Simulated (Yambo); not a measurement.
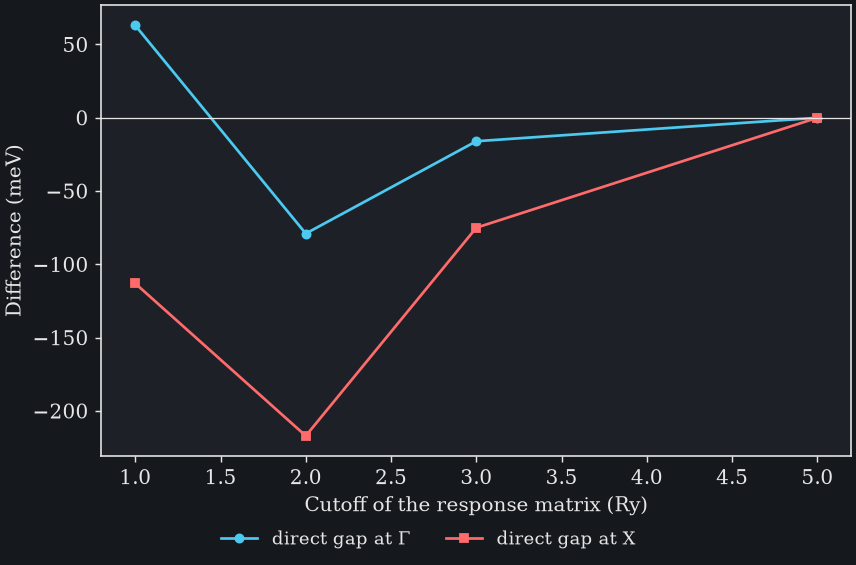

G0W0 gaps of zincblende GaP, space group F-43m, 2 atoms in the primitive cell (cubic a = 5.451 Å) as the cutoff of the response matrix is raised, all else fixed. The plot shows differences from the last run. The smallest gap over the k points of the last run is less than these: 2.27 eV. Method: PBE, PseudoDojo 0.5 SR PBE standard, no spin polarisation, no spin-orbit coupling, 4×4×4 k mesh, 1088 eV cutoff, fixed occupations (Yambo 5.3.0); in the last run, G0W0 with frequency dependence of W plasmon pole, bands in the response 209, bands in the self-energy 209, cutoff of the response matrix 5 Ry and cutoff of exchange and Vxc 80 Ry.

How well are these gaps converged with the cutoff of the response matrix?

The direct gap at Γ starts +63 meV from the last run and still moves by 16 meV in the last step, from 3 Ry to 5 Ry. The direct gap at X starts −113 meV from the last run and still moves by 75 meV in the last step, from 3 Ry to 5 Ry. The approach isn't monotonic.

| cutoff of the response matrix | direct gap at Γ (eV) | direct gap at X (eV) |
| --- | --- | --- |
| 1 Ry | 2.506 | 5.221 |
| 2 Ry | 2.364 | 5.117 |
| 3 Ry | 2.427 | 5.259 |
| 5 Ry | 2.443 | 5.334 |

The k mesh is coarse (spacing up to 0.50 Å⁻¹), so the values aren't converged. The potentials hold a filled d shell without the s and p states of that shell, which can shift GW and Hartree-Fock gaps by tenths of an eV. The settings that aren't varied aren't converged either.

Cost: 4 timed runs behind this (inputs of 2 atoms) took 2.6 to 2.8 min of wall time each, on one thread of Arm Neoverse V2. The hosts were shared, so the times are rough. The ground-state runs before Yambo's aren't counted.
